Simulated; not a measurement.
# Geometry relaxation, with input and output: C (part 1 of 2)

C (slab, 2 atoms in the cell), computed with DFT PBE+D3(BJ), scalar-relativistic, plane waves, PAW, no spin polarisation.

The structure derives from an entry of the Crystallography Open Database. It belongs to a series of runs on one base structure; here: sheet relaxed with its cell in the plane. Figures and captions count atoms from 1; the log counts them from 0 in places.

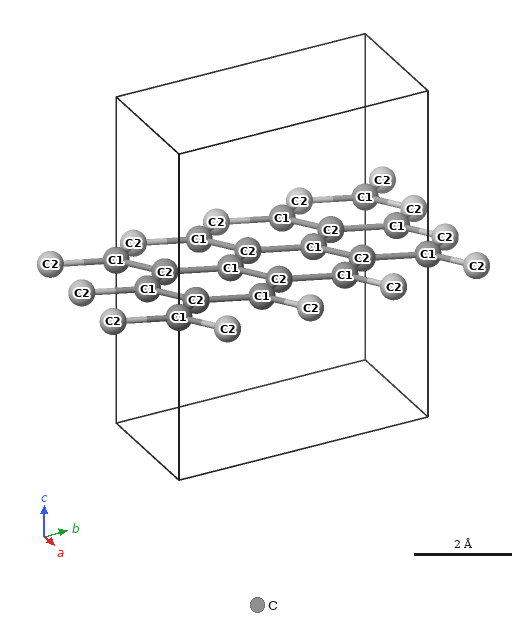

**Figure 1.** The starting structure (ball-and-stick view of the 2 × 3 repeat of the cell, with the vacuum cut short, seen slightly off an axis; neighbours outside the cell are drawn fainter; atoms are numbered from 1 in the order of the input). An atom can appear more than once, as a periodic image. Near neighbours in the periodic cell (some may lie outside the picture): C has 3 C at 1.42 Å.

### Summary

```tsv
quantity	value
outcome	converged
electrons treated	8
free energy	−502.0657 eV
work function, top face	4.24 eV
work function, bottom face	4.24 eV
Fermi energy	−2.355 eV
gap on the k-point mesh	none (metallic)
final volume	105.34 Å³
work function (upper face)	4.24 eV
largest force (length of the vector) at the end	0.004 eV/Å
hardware	4 threads of AMD EPYC (Zen 3), 32 GiB of memory available, shared host
wall time	6 s (CPU time 22 s)
peak memory	0.51 GiB
```

### Input
```yaml
crystal:
  lattice:
    - [2.45999892, 0.0, 0.0]
    - [-1.22999946, 2.13042156, 0.0]
    - [0.0, 0.0, 20.0111499825]
  atoms:
    - { symbol: C, position: [0.0, 0.0, 0.4997214058] }
    - { symbol: C, position: [0.66666667, 0.33333333, 0.5002785942] }
basis:
  ecutwfc: 600.0
  fft_grid_basis: typed
kpoints:
  mp_grid: { grid: [15, 15, 1] }
hamiltonian:
  xc: pbe
  dispersion: d3bj
  pseudopotentials: { kind: paw }
scf:
  occupations: { method: gaussian, width: 0.05 }
output:
  forces: true
  eigenvalues: true
  stress: true
efield:
  axis: 3
  dipole_correction: true
  ramp_width: 0.04
relax:
  adjacent_minimum: "off"
  f_tol: 0.02
  max_steps: 60
  cell: { fix: [c, alpha, beta], stress_tol: 0.05 }
```

Run as:
```bash
dft run input.yaml --threads 4 --pin off --max-ram 8847MiB --backend cpu --events-out ev --progress --plain --runs-dir out
```

### Output
```
Engine: dft, x86_64-unknown-linux-gnu
Pseudopotentials: kind: paw
Pseudopotential: C, paw, valence charge 4, recommended cutoff 420 eV (normal), C.paw
Functional definition: PBE
  parameter kappa = 0.804
  parameter beta = 0.06672455060314922
  exchange = pbe_x(kappa = kappa, mu = beta*pi^2/3)
  correlation = pbe_c(beta = beta)
Crystal: 2 atoms, lattice volume = 104.875 Å³
Basis set: ecut = 600 eV, 3463 PW (Γ), exchange–correlation on 40×40×320 points (8 copies of the dense FFT grid, shifted against one another)
Bands: 8, of which v1, the nominal top of the filled ones, is band 4 counted from 1 (3 counted from 0)
Symmetry: 6 space group operations
k-points: 27 of 225 (time reversal used)
Non-local potential: C, projectors of the file, l = 0: 2, l = 1: 2, l = 2: 1
PAW form: soft (Blöchl's): semilocal exchange-correlation on the pseudo side does not see the compensation charge
PAW one-centre angular grid: C, 110 points (default); XC on 64 Gauss nodes
Initial density: superposition of atomic densities (neutral atoms: chi_scale 0, normalization atom), corrected by the library's trained network
Initial wavefunctions: pseudopotential atomic-orbital guess
Functional: x = pbe(κ = 0.804, μ = 0.2195149727645171), c = pbe(β = 0.06672455060314922)
SCF iter   1: F=—  HF=-502.063838 eV  |F-HF|=—  |Δ(HF+E_count)|=         —  Δρ=1.73e-3  dr2=2.73e-3  ethr=1.77e-3  p=0.000 e·Å  D=3.06e-14 V/Å  ΔV_dip=-0.00 eV  dr2_dipole=4.02e-10  V_vac-E_F(+/−)=4.33/4.33 eV  ⟨swp⟩=5.8  Hψ=1679  notcnv=0
efield: sawtooth ramp at fractional position 0.9800 (placed from the atoms, in the widest stretch of the axis that holds none; the zero of the levels goes with the place), width 0.0400; the density the first Hamiltonian is built on has a dipole p = 0.000 e·Å; the dipole correction subtracts the counter field D = 3.06e-14 V/Å, which shifts the + side's vacuum level by -0.00 eV against the − side's; the planar-averaged density in the ramp window peaks in size at 3.2e-6 e/Å³
preconditioner: auto → LDOS  [metal: Δε(μ)=0.000 eV  Ē_g=16.266 eV  σ=0.050 eV  W_gap=0.00  n_scr=10 (ndim 8)  ℏωp=10.3 eV  f_vac=0.785  D(μ)=0.40/eV (n_scr^D=4)  β→1.0]
SCF iter   2: F=—  HF=-502.063747 eV  |F-HF|=—  |Δ(HF+E_count)|=   9.15e-5  Δρ=3.51e-4  dr2=6.98e-5  ethr=3.41e-5  p=0.000 e·Å  D=1.61e-4 V/Å  ΔV_dip=-0.00 eV  dr2_dipole=1.09e-7  V_vac-E_F(+/−)=4.22/4.22 eV  ⟨swp⟩=3.4  Hψ=738  notcnv=0
SCF iter   3: F=—  HF=-502.063835 eV  |F-HF|=—  |Δ(HF+E_count)|=   8.81e-5  Δρ=4.68e-5  dr2=2.95e-6  ethr=8.72e-7  p=-0.000 e·Å  D=-5.46e-5 V/Å  ΔV_dip=0.00 eV  dr2_dipole=2.05e-8  V_vac-E_F(+/−)=4.23/4.23 eV  ⟨swp⟩=2.0  Hψ=431  notcnv=0
SCF iter   4: F=—  HF=-502.063837 eV  |F-HF|=—  |Δ(HF+E_count)|=   2.49e-6  Δρ=1.10e-5  dr2=2.40e-7  ethr=3.69e-8  p=0.000 e·Å  D=5.09e-5 V/Å  ΔV_dip=-0.00 eV  dr2_dipole=1.59e-8  V_vac-E_F(+/−)=4.22/4.23 eV  ⟨swp⟩=2.3  Hψ=396  notcnv=0
iter 5 did not close the SCF: its close was put off for the readings that it lacked (scf_convergence_deferred on its scf_iter line)
SCF iter   5: F=-502.063838 eV  HF=-502.063838 eV  |F-HF|=4.81e-8  |Δ(HF+E_count)|=   3.69e-7  Δρ=3.96e-6  dr2=2.03e-8  ethr=3.00e-9  p=-0.000 e·Å  D=-1.36e-5 V/Å  ΔV_dip=0.00 eV  dr2_dipole=1.31e-9  V_vac-E_F(+/−)=4.22/4.22 eV  ⟨swp⟩=2.6  Hψ=373  notcnv=0
iter 6 did not close the SCF: its close was put off until two iterations running show no level that it waits for move by more than its bar (scf_convergence_deferred on its scf_iter line)
SCF iter   6: F=-502.063838 eV  HF=-502.063838 eV  |F-HF|=7.43e-9  |Δ(HF+E_count)|=   5.15e-8  Δρ=7.67e-7  dr2=5.08e-10  ethr=2.54e-10  p=-0.000 e·Å  D=-1.58e-6 V/Å  ΔV_dip=0.00 eV  dr2_dipole=2.03e-11  V_vac-E_F(+/−)=4.22/4.22 eV  ⟨swp⟩=5.6  Hψ=1271  notcnv=0
iter 7 did not close the SCF: its close was put off until two iterations running show no level that it waits for move by more than its bar (scf_convergence_deferred on its scf_iter line)
SCF iter   7: F=-502.063838 eV  HF=-502.063838 eV  |F-HF|=6.62e-10  |Δ(HF+E_count)|=   6.98e-9  Δρ=1.14e-7  dr2=1.43e-11  ethr=6.36e-12  p=-0.000 e·Å  D=-2.23e-7 V/Å  ΔV_dip=0.00 eV  dr2_dipole=4.36e-13  V_vac-E_F(+/−)=4.22/4.22 eV  ⟨swp⟩=2.9  Hψ=1035  notcnv=0
SCF iter   8: F=-502.063838 eV  HF=-502.063838 eV  |F-HF|=1.06e-10  |Δ(HF+E_count)|=  5.62e-10  Δρ=2.14e-8  dr2=4.14e-13  ethr=1.00e-12  p=0.000 e·Å  D=3.49e-9 V/Å  ΔV_dip=-0.00 eV  dr2_dipole=1.31e-15  V_vac-E_F(+/−)=4.22/4.22 eV  ⟨swp⟩=2.2  Hψ=813  notcnv=0
SCF 1 converged in 8 iterations: F = -502.063838 eV  dr2 = 4.14e-13
  greatest PAW one-centre occupation: 0.674 electrons in one spin orbital (limit 2), on the C atom at site 1 (counted from 0), in its partial waves of l = 0
relax step   1: F+E_penalty+E_count = -502.06383763 eV  Δ(F+E_penalty+E_count) = +0.000e0 eV  max|allowed force component| = 1.872e-1 eV/Å  Δτ_max = 0.0000 Å  P = +0.337 GPa  Ω = 104.875 Å³  fix = [c, alpha, beta]  reactions: c -0.002 GPa  (8 SCF iters, dr2 threshold 1.00e-7 eV, accepted)
Crystal: 2 atoms, lattice volume = 105.205 Å³
Initial density: handed on by an earlier stage of this run
Initial wavefunctions: those handed on with the density
iter 1 solved again at ethr=6.12e-6 eV; its pass at ethr=3.10e-3 eV (dr2=4.90e-4 eV) is discarded
SCF iter   1: F=—  HF=-502.065587 eV  |F-HF|=—  |Δ(HF+E_count)|=         —  Δρ=8.33e-4  dr2=3.61e-4  ethr=6.12e-6  p=0.000 e·Å  D=3.49e-9 V/Å  ΔV_dip=-0.00 eV  dr2_dipole=8.64e-17  V_vac-E_F(+/−)=4.20/4.20 eV  ⟨swp⟩=2.4  Hψ=1776  notcnv=0
efield: sawtooth ramp at fractional position 0.9800 (handed on by an earlier solve), width 0.0400; the density the first Hamiltonian is built on has a dipole p = 0.000 e·Å; the dipole correction subtracts the counter field D = 3.49e-9 V/Å, which shifts the + side's vacuum level by -0.00 eV against the − side's; the planar-averaged density in the ramp window peaks in size at 3.4e-8 e/Å³
preconditioner: auto → LDOS  [metal: Δε(μ)=0.000 eV  Ē_g=16.180 eV  σ=0.050 eV  W_gap=0.00  n_scr=10 (ndim 8)  ℏωp=10.2 eV  f_vac=0.796  D(μ)=0.40/eV (n_scr^D=4)  β→1.0]
SCF iter   2: F=—  HF=-502.065473 eV  |F-HF|=—  |Δ(HF+E_count)|=   1.14e-4  Δρ=1.96e-4  dr2=2.14e-5  ethr=4.51e-6  p=-0.000 e·Å  D=-1.78e-6 V/Å  ΔV_dip=0.00 eV  dr2_dipole=9.63e-12  V_vac-E_F(+/−)=4.24/4.24 eV  ⟨swp⟩=2.1  Hψ=420  notcnv=0
SCF iter   3: F=—  HF=-502.065473 eV  |F-HF|=—  |Δ(HF+E_count)|=   1.02e-7  Δρ=1.98e-5  dr2=2.76e-7  ethr=2.68e-7  p=0.000 e·Å  D=6.63e-7 V/Å  ΔV_dip=-0.00 eV  dr2_dipole=2.52e-12  V_vac-E_F(+/−)=4.24/4.24 eV  ⟨swp⟩=2.7  Hψ=425  notcnv=0
iter 4 did not close the SCF: its close was put off until two iterations running show no level that it waits for move by more than its bar (scf_convergence_deferred on its scf_iter line)
SCF iter   4: F=-502.065474 eV  HF=-502.065474 eV  |F-HF|=6.52e-8  |Δ(HF+E_count)|=   1.15e-6  Δρ=2.28e-6  dr2=4.11e-9  ethr=2.50e-9  p=-0.000 e·Å  D=-5.25e-7 V/Å  ΔV_dip=0.00 eV  dr2_dipole=1.88e-12  V_vac-E_F(+/−)=4.24/4.24 eV  ⟨swp⟩=8.9  Hψ=1358  notcnv=0
iter 5 did not close the SCF: its close was put off until two iterations running show no level that it waits for move by more than its bar (scf_convergence_deferred on its scf_iter line)
SCF iter   5: F=-502.065474 eV  HF=-502.065474 eV  |F-HF|=3.29e-9  |Δ(HF+E_count)|=   6.25e-8  Δρ=7.16e-7  dr2=4.69e-10  ethr=5.14e-11  p=0.000 e·Å  D=5.78e-7 V/Å  ΔV_dip=-0.00 eV  dr2_dipole=2.00e-12  V_vac-E_F(+/−)=4.24/4.24 eV  ⟨swp⟩=3.9  Hψ=1126  notcnv=0
iter 6 did not close the SCF: its close was put off until two iterations running show no level that it waits for move by more than its bar (scf_convergence_deferred on its scf_iter line)
SCF iter   6: F=-502.065474 eV  HF=-502.065474 eV  |F-HF|=6.56e-10  |Δ(HF+E_count)|=   2.88e-9  Δρ=9.72e-8  dr2=6.42e-12  ethr=5.86e-12  p=-0.000 e·Å  D=-3.08e-8 V/Å  ΔV_dip=0.00 eV  dr2_dipole=4.66e-15  V_vac-E_F(+/−)=4.24/4.24 eV  ⟨swp⟩=2.7  Hψ=1014  notcnv=0
SCF iter   7: F=-502.065474 eV  HF=-502.065474 eV  |F-HF|=2.76e-11  |Δ(HF+E_count)|=  6.31e-10  Δρ=1.29e-8  dr2=1.31e-13  ethr=1.00e-12  p=-0.000 e·Å  D=-1.23e-8 V/Å  ΔV_dip=0.00 eV  dr2_dipole=1.16e-15  V_vac-E_F(+/−)=4.24/4.24 eV  ⟨swp⟩=2.0  Hψ=774  notcnv=0
SCF 2 converged in 7 iterations: F = -502.065474 eV  dr2 = 1.31e-13
  greatest PAW one-centre occupation: 0.673 electrons in one spin orbital (limit 2), on the C atom at site 1 (counted from 0), in its partial waves of l = 0
relax step   2: F+E_penalty+E_count = -502.06547429 eV  Δ(F+E_penalty+E_count) = -1.637e-3 eV  max|allowed force component| = 5.248e-2 eV/Å  Δτ_max = 0.0071 Å  P = +0.110 GPa  Ω = 105.205 Å³  energy of the carried Pulay correction = -1.417e-5 eV  fix = [c, alpha, beta]  reactions: c +0.001 GPa  (7 SCF iters, dr2 threshold 2.00e-7 eV, accepted)
Crystal: 2 atoms, lattice volume = 105.339 Å³
iter 1 solved again at ethr=5.72e-7 eV; its pass at ethr=3.10e-3 eV (dr2=4.57e-5 eV) is discarded
```
